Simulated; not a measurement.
# Static equation of state of fluorite-type LuH2, an end member of the LuH2–ScH2 series (96 atoms)

The cell holds 96 atoms: 32 Lu and 64 H. Cell: a = 10.078 Å, b = 10.078 Å, c = 10.077 Å, α = 90.0°, β = 90.0°, γ = 90.0°. It derives from LuH2 (fluorite-type), repeated 2×2×2. The starting structure: Fluorite-type LuH2, 2 x 2 x 2 conventional cells, 0 of 32 Lu sites given to Sc at random (x = 0.000), lattice by Vegard's rule (a = 5.033 Å); not relaxed, displaced by a Gaussian of 0.02 Å.

Calculated with an electronic-structure code: Kohn-Sham DFT, PBE, PAW (set soft_2), plane waves; cutoff 420 eV, Γ point, fermi-dirac smearing of 0.05 eV. Cell and atoms were relaxed first, to V0 = 10.661 Å³ an atom at a residual P0 = -0.005 GPa. The cell was then scaled evenly, and the atoms were relaxed at each volume.

| volume (Å³/atom) | pressure (GPa) |
| --- | --- |
| 9.5948 | 11.68 |
| 10.021 | ? |
| 10.341 | 2.935 |
| 10.981 | -2.533 |
| 11.301 | -4.717 |

**Question.** Fit the third-order Birch–Murnaghan equation to the rows given and interpolate to the withheld row.

Worked fit:

Take the Eulerian strain f = ½[(V0/V)^(2/3) − 1] and the normalised pressure F = (P − P0) / [3f(1 + 2f)^(5/2)]. The third-order Birch–Murnaghan equation is then the line F = B0 + (3/2)B0(B′ − 4) f, so u = f and v = F.

| u = f | v = F (GPa) |
| --- | --- |
| 0.0363831 | 89.8183 |
| 0.0102568 | 90.8254 |
| -0.00975641 | 90.7122 |
| -0.0190506 | 90.8481 |

With n = 4: mean u = 0.00445822, mean v = 90.5510, Σ(u − ū)² = 0.0018075, Σ(u − ū)(v − v̄) = -0.031077. Slope b = -0.031077 / 0.0018075 = -17.193; intercept a = v̄ − b ū = 90.628.

So B0 = a = 90.6 GPa and B′ = 4 + 2b/(3a) = 3.87. At the withheld volume f = 0.02106, F = a + b f = 90.27 GPa, and P = P0 + 3f(1 + 2f)^(5/2) F.

Prediction at 10.021: 6.316 GPa. The run gave 6.324 GPa, so the fit is low by 0.0084 GPa (0.13 % of the value).

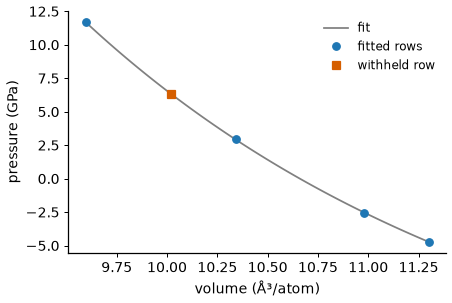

The fit, the rows that it rests on and the withheld row.

Among the rows given, the largest miss of the fit is at 9.5948, by 0.024 GPa (0.15 % of the range of the table).

Limits: Static cells at zero temperature; the cell shape is held. The program notes that the SCF threshold of these relaxations is loose for the stress. Only the Γ point is sampled, in a cell whose shortest periodic width is 10 Å, which is coarse for a cell with partly filled levels.

Measured cost of this study's runs, whether or not they are used above (PBE, LuH2, 96 atoms, k-mesh 1×1×1, cutoff 420 eV), all on 4 threads of AMD EPYC 9R45 (Zen 5), shared host:

| run | runs | wall time |
| --- | --- | --- |
| SCF and DOS | 1 | 11 s |
| relaxation of atoms | 5 | 13 to 16 s each |

[Hosts, paths, dates, database ids (printed as entryN), source tags and the programs' standing remarks are cut or masked in the printed files.]
